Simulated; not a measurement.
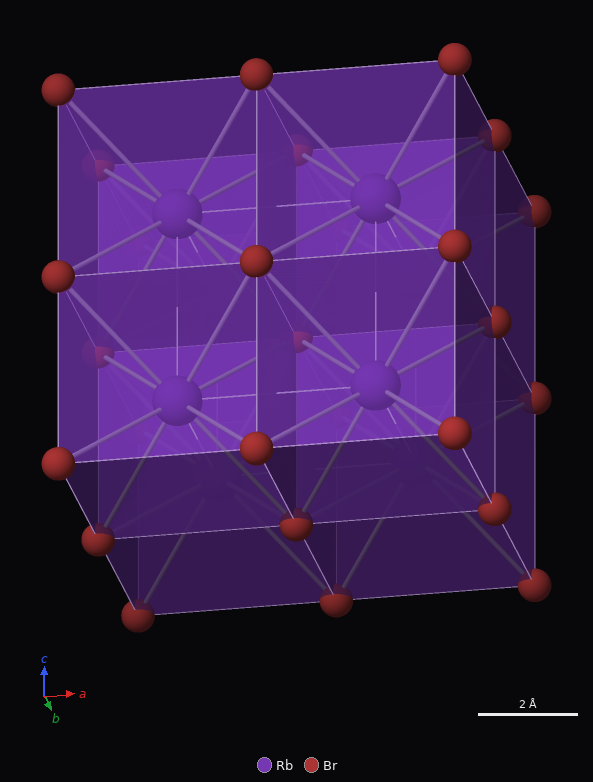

The starting structure (polyhedral view of the cell of the calculation, seen at an oblique angle; polyhedra are completed across the faces of the cell). An atom can appear more than once, as a periodic image.

RbBr: geometry relaxation (part 1 of 2)

The run: geometry relaxation of RbBr (Pm-3m, 2 atoms in the cell). Method and program: DFT, PBE, PAW with the program's default frozen-core files, scalar-relativistic, no spin polarisation.

The structure derives from a Materials Project entry. It belongs to a series of runs on one base structure; here: cell and atoms relaxed, PAW files.

## Input file
```yaml
crystal:
  lattice:
    - [4.1260773, 0.0, 0.0]
    - [0.0, 4.1260773, 0.0]
    - [0.0, 0.0, 4.1260773]
  atoms:
    - { symbol: Rb, position: [0.0, 0.0, 0.0] }
    - { symbol: Br, position: [0.5, 0.5, 0.5] }
kpoints:
  mp_grid: { grid: [7, 7, 7] }
scf:
  occupations: { method: fermi_dirac, width: 0.02 }
hamiltonian:
  xc: pbe
  pseudopotentials: { kind: paw }
output:
  forces: true
  stress: true
  write_density: true
  write_potential: true
  elf: true
  volumetric_format: npy
relax:
  f_tol: 0.005
  max_steps: 50
  cell: {}
```

Launched with:
```bash
dft run input.yaml --threads 1 --pin off --max-ram 2048MiB --backend cpu --events-out ev --progress --plain --runs-dir out
```

## What the program printed
```
Engine: dft, aarch64-unknown-linux-gnu
Pseudopotentials: kind: paw
Pseudopotential: Rb, paw, valence charge 9, recommended cutoff 420 eV (normal), Rb.paw
Pseudopotential: Br, paw, valence charge 7, recommended cutoff 420 eV (normal), Br.paw
Functional definition: PBE
  parameter kappa = 0.804
  parameter beta = 0.06672455060314922
  exchange = pbe_x(kappa = kappa, mu = beta*pi^2/3)
  correlation = pbe_c(beta = beta)
Crystal: 2 atoms, lattice volume = 70.244 Å³
Basis set: ecut = 420 eV, 1357 PW (Γ), exchange–correlation on 60×60×60 points (8 copies of the dense FFT grid, shifted against one another)
Bands: 12, of which v1, the nominal top of the filled ones, is band 8 counted from 1 (7 counted from 0)
Symmetry: 48 space group operations
Space group: Pm-3m (ITA 221), of the structure as read, at distance tolerance 4.1e-5 Å
k-points: 20 of 343
Non-local potential: Rb, projectors of the file, l = 0: 3, l = 1: 2, l = 2: 2
Non-local potential: Br, projectors of the file, l = 0: 2, l = 1: 2, l = 2: 2
PAW form: soft (Blöchl's): semilocal exchange-correlation on the pseudo side does not see the compensation charge
PAW one-centre angular grid: Rb, 110 points (default); XC on 64 Gauss nodes
PAW one-centre angular grid: Br, 110 points (default); XC on 64 Gauss nodes
Initial density: superposition of atomic densities (neutral atoms: chi_scale 0, normalization atom), corrected by the library's trained network
Initial wavefunctions: pseudopotential atomic-orbital guess
Functional: x = pbe(κ = 0.804, μ = 0.2195149727645171), c = pbe(β = 0.06672455060314922)
SCF iter   1: F=—  HF=-6053.951198 eV  |F-HF|=—  |Δ(HF+E_count)|=         —  Δρ=3.41e-4  dr2=8.84e-5  ethr=1.77e-3  ⟨swp⟩=8.4  Hψ=1737  notcnv=0
preconditioner: auto → none  [insulator: Δε(μ)=4.102 eV  Ē_g=13.419 eV  σ=0.020 eV  W_gap=1.00  n_scr=6 (ndim 8)  ℏωp=16.6 eV  f_vac=0.000  D(μ)=0.00/eV (n_scr^D=0)  ε∞_Penn≈2.5]
SCF iter   2: F=—  HF=-6053.951551 eV  |F-HF|=—  |Δ(HF+E_count)|=   3.53e-4  Δρ=1.84e-4  dr2=3.13e-5  ethr=5.53e-7  ⟨swp⟩=3.4  Hψ=773  notcnv=0
SCF iter   3: F=—  HF=-6053.951637 eV  |F-HF|=—  |Δ(HF+E_count)|=   8.58e-5  Δρ=1.70e-4  dr2=3.54e-5  ethr=1.95e-7  ⟨swp⟩=2.0  Hψ=441  notcnv=0
SCF iter   4: F=—  HF=-6053.951625 eV  |F-HF|=—  |Δ(HF+E_count)|=   1.15e-5  Δρ=7.32e-5  dr2=5.97e-6  ethr=1.95e-7  ⟨swp⟩=2.0  Hψ=291  notcnv=0
SCF iter   5: F=—  HF=-6053.951624 eV  |F-HF|=—  |Δ(HF+E_count)|=   1.71e-6  Δρ=2.33e-5  dr2=6.19e-7  ethr=3.73e-8  ⟨swp⟩=2.0  Hψ=296  notcnv=0
SCF iter   6: F=-6053.951623 eV  HF=-6053.951623 eV  |F-HF|=2.64e-8  |Δ(HF+E_count)|=   2.03e-7  Δρ=5.83e-6  dr2=3.49e-8  ethr=6.25e-10  ⟨swp⟩=8.0  Hψ=1615  notcnv=0
SCF 1 converged in 6 iterations: F = -6053.951623 eV  dr2 = 3.49e-8
  greatest PAW one-centre occupation: 0.973 electrons in one spin orbital (limit 2), on the Rb atom at site 0 (counted from 0), in its partial waves of l = 0
relax step   1: F+E_penalty+E_count = -6053.95162338 eV  Δ(F+E_penalty+E_count) = +0.000e0 eV  max|allowed force component| = 2.219e-30 eV/Å  Δτ_max = 0.0000 Å  P = +0.803 GPa  Ω = 70.244 Å³  (6 SCF iters, dr2 threshold 1.00e-7 eV, accepted)
Crystal: 2 atoms, lattice volume = 71.694 Å³
Basis set: ecut = 420 eV, 1365 PW (Γ), exchange–correlation on 60×60×60 points (8 copies of the dense FFT grid, shifted against one another)
Initial density: handed on by an earlier stage of this run
Initial wavefunctions: those handed on with the density
iter 1 solved again at ethr=1.80e-6 eV; its pass at ethr=3.10e-3 eV (dr2=2.88e-4 eV) is discarded
SCF iter   1: F=—  HF=-6053.957382 eV  |F-HF|=—  |Δ(HF+E_count)|=         —  Δρ=3.71e-4  dr2=2.91e-4  ethr=1.80e-6  ⟨swp⟩=3.0  Hψ=1965  notcnv=0
preconditioner: auto → none  [insulator: Δε(μ)=4.058 eV  Ē_g=13.378 eV  σ=0.020 eV  W_gap=1.00  n_scr=6 (ndim 8)  ℏωp=16.4 eV  f_vac=0.000  D(μ)=0.00/eV (n_scr^D=0)  ε∞_Penn≈2.5]
SCF iter   2: F=—  HF=-6053.957264 eV  |F-HF|=—  |Δ(HF+E_count)|=   1.19e-4  Δρ=1.83e-4  dr2=2.11e-5  ethr=1.80e-6  ⟨swp⟩=3.0  Hψ=385  notcnv=0
SCF iter   3: F=—  HF=-6053.957248 eV  |F-HF|=—  |Δ(HF+E_count)|=   1.55e-5  Δρ=7.46e-5  dr2=3.44e-6  ethr=1.32e-7  ⟨swp⟩=2.0  Hψ=380  notcnv=0
SCF iter   4: F=—  HF=-6053.957249 eV  |F-HF|=—  |Δ(HF+E_count)|=   7.04e-7  Δρ=3.12e-5  dr2=7.47e-7  ethr=2.15e-8  ⟨swp⟩=1.7  Hψ=298  notcnv=0
SCF iter   5: F=-6053.957249 eV  HF=-6053.957249 eV  |F-HF|=9.83e-9  |Δ(HF+E_count)|=   4.57e-8  Δρ=7.52e-6  dr2=3.96e-8  ethr=1.25e-9  ⟨swp⟩=9.3  Hψ=1552  notcnv=0
SCF 2 converged in 5 iterations: F = -6053.957249 eV  dr2 = 3.96e-8
relax step   2: F+E_penalty+E_count = -6053.95724878 eV  Δ(F+E_penalty+E_count) = -5.625e-3 eV  max|allowed force component| = 2.136e-31 eV/Å  Δτ_max = 0.0000 Å  P = +0.458 GPa  Ω = 71.694 Å³  energy of the carried Pulay correction = -4.441e-5 eV  (5 SCF iters, dr2 threshold 2.00e-7 eV, accepted)
Crystal: 2 atoms, lattice volume = 73.711 Å³
Basis set: ecut = 420 eV, 1419 PW (Γ), exchange–correlation on 60×60×60 points (8 copies of the dense FFT grid, shifted against one another)
iter 1 solved again at ethr=3.09e-6 eV; its pass at ethr=3.10e-3 eV (dr2=4.95e-4 eV) is discarded
SCF iter   1: F=—  HF=-6053.960503 eV  |F-HF|=—  |Δ(HF+E_count)|=         —  Δρ=5.12e-4  dr2=5.76e-4  ethr=3.09e-6  ⟨swp⟩=2.2  Hψ=1976  notcnv=0
preconditioner: auto → none  [insulator: Δε(μ)=3.976 eV  Ē_g=13.319 eV  σ=0.020 eV  W_gap=1.00  n_scr=6 (ndim 8)  ℏωp=16.2 eV  f_vac=0.001  D(μ)=0.00/eV (n_scr^D=0)  ε∞_Penn≈2.5]
SCF iter   2: F=—  HF=-6053.960269 eV  |F-HF|=—  |Δ(HF+E_count)|=   2.34e-4  Δρ=2.52e-4  dr2=4.22e-5  ethr=3.09e-6  ⟨swp⟩=2.9  Hψ=381  notcnv=0
SCF iter   3: F=—  HF=-6053.960247 eV  |F-HF|=—  |Δ(HF+E_count)|=   2.24e-5  Δρ=1.03e-4  dr2=6.84e-6  ethr=2.64e-7  ⟨swp⟩=2.2  Hψ=380  notcnv=0
SCF iter   4: F=—  HF=-6053.960249 eV  |F-HF|=—  |Δ(HF+E_count)|=   1.50e-6  Δρ=4.30e-5  dr2=1.50e-6  ethr=4.28e-8  ⟨swp⟩=1.8  Hψ=302  notcnv=0
SCF iter   5: F=-6053.960249 eV  HF=-6053.960249 eV  |F-HF|=2.08e-8  |Δ(HF+E_count)|=   1.07e-7  Δρ=1.04e-5  dr2=8.07e-8  ethr=1.25e-9  ⟨swp⟩=7.5  Hψ=1660  notcnv=0
SCF 3 converged in 5 iterations: F = -6053.960249 eV  dr2 = 8.07e-8
relax step   3: F+E_penalty+E_count = -6053.96024864 eV  Δ(F+E_penalty+E_count) = -3.000e-3 eV  max|allowed force component| = 1.438e-31 eV/Å  Δτ_max = 0.0000 Å  P = +0.040 GPa  Ω = 73.711 Å³  energy of the carried Pulay correction = -1.048e-4 eV  (5 SCF iters, dr2 threshold 2.00e-7 eV, accepted)
Initial wavefunctions: pseudopotential atomic-orbital guess (no wavefunctions were taken with the density)
iter 1 solved again at ethr=3.41e-6 eV; its pass at ethr=3.10e-3 eV (dr2=5.45e-4 eV) is discarded
SCF iter   1: F=—  HF=-6053.960349 eV  |F-HF|=—  |Δ(HF+E_count)|=         —  Δρ=1.76e-5  dr2=1.12e-7  ethr=3.41e-6  ⟨swp⟩=3.1  Hψ=2366  notcnv=0
eigensolver tolerance schedule: the retry pair's looser diagonalisation over-reported the residual by 4860.18 of it (diagonalisation noise at an unbounded share of the residual, at the tolerance the schedule requests for it); recorded, not acted on — ethr = c·dr2/N_el stays at c = 1.0e-1
preconditioner: auto → none  [insulator: Δε(μ)=3.946 eV  Ē_g=13.312 eV  σ=0.020 eV  W_gap=1.00  n_scr=6 (ndim 8)  ℏωp=16.2 eV  f_vac=0.000  D(μ)=0.00/eV (n_scr^D=0)  ε∞_Penn≈2.5]
SCF iter   2: F=—  HF=-6053.960337 eV  |F-HF|=—  |Δ(HF+E_count)|=   1.19e-5  Δρ=9.51e-6  dr2=2.41e-8  ethr=7.01e-10  ⟨swp⟩=3.5  Hψ=576  notcnv=0
SCF iter   3: F=—  HF=-6053.960337 eV  |F-HF|=—  |Δ(HF+E_count)|=   7.59e-8  Δρ=2.42e-6  dr2=2.06e-9  ethr=1.50e-10  ⟨swp⟩=2.8  Hψ=391  notcnv=0
SCF iter   4: F=—  HF=-6053.960337 eV  |F-HF|=—  |Δ(HF+E_count)|=   6.80e-9  Δρ=5.46e-7  dr2=1.02e-10  ethr=1.29e-11  ⟨swp⟩=2.0  Hψ=380  notcnv=0
SCF iter   5: F=-6053.960337 eV  HF=-6053.960337 eV  |F-HF|=2.36e-11  |Δ(HF+E_count)|=  2.00e-11  Δρ=1.76e-7  dr2=1.55e-11  ethr=1.00e-12  ⟨swp⟩=7.5  Hψ=1282  notcnv=0
SCF 4 converged in 5 iterations: F = -6053.960337 eV  dr2 = 1.55e-11
relax step   4: F+E_penalty+E_count = -6053.96033741 eV  Δ(F+E_penalty+E_count) = -8.877e-5 eV  max|allowed force component| = 7.642e-31 eV/Å  Δτ_max = 0.0000 Å  P = +0.038 GPa  Ω = 73.711 Å³  stress off target by 3.80e-2 GPa  SCF on the basis re-selected at this cell (its energy is not comparable with the rows above)  (5 SCF iters)
```

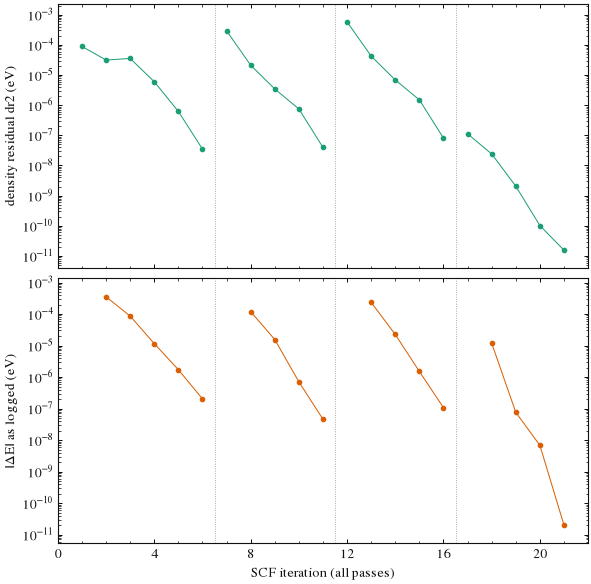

Convergence of the self-consistent field: density residual dr2 and size of the energy change against the SCF iteration. The dotted lines part the SCF passes of the relaxation: geometry steps, rejected trials and re-solves on a re-selected basis. The passes take 6, 5, 5 and 5 iterations.

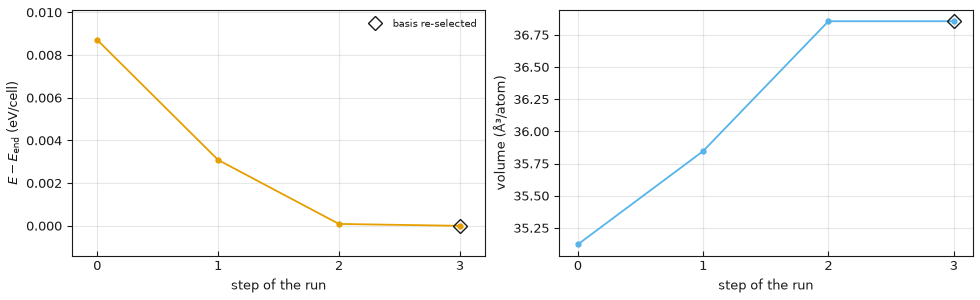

Progress of the relaxation, step by step (the first geometry is step 0 here and step 1 in the log).

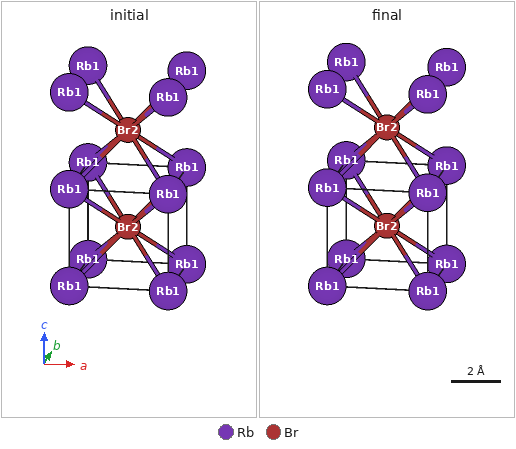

Before (left) and after (right) the relaxation, at one scale (ball-and-stick view of the cell of the calculation, repeated 1 × 1 × 2, seen slightly off an axis). The atoms keep their places relative to the cell (all moves are under 0.005 Å). Cell: a = b = c 4.126 → 4.193 Å (+1.6 %). Volume +4.9 %. Distances before and after: Rb1–Br2 3.573 → 3.631 Å. The space group stays Pm-3m (No. 221). After 2 geometry steps the energy has fallen by 8.6 meV per cell of the calculation. All forces vanish by symmetry, so only the cell relaxes. Pressure: 0.80 GPa at the start and 0.04 GPa at the end. A last SCF at the same geometry on a re-selected plane-wave basis shifts the energy by −0.1 meV per cell of the calculation. (Atoms are counted from 1 in the order of the input.)

Cost: the run behind this (2 atoms in its input) took 5.2 s (wall time) on one thread of Arm Neoverse V1, with a peak memory of 0.31 GiB. The host was shared with other jobs. The program was a development build.
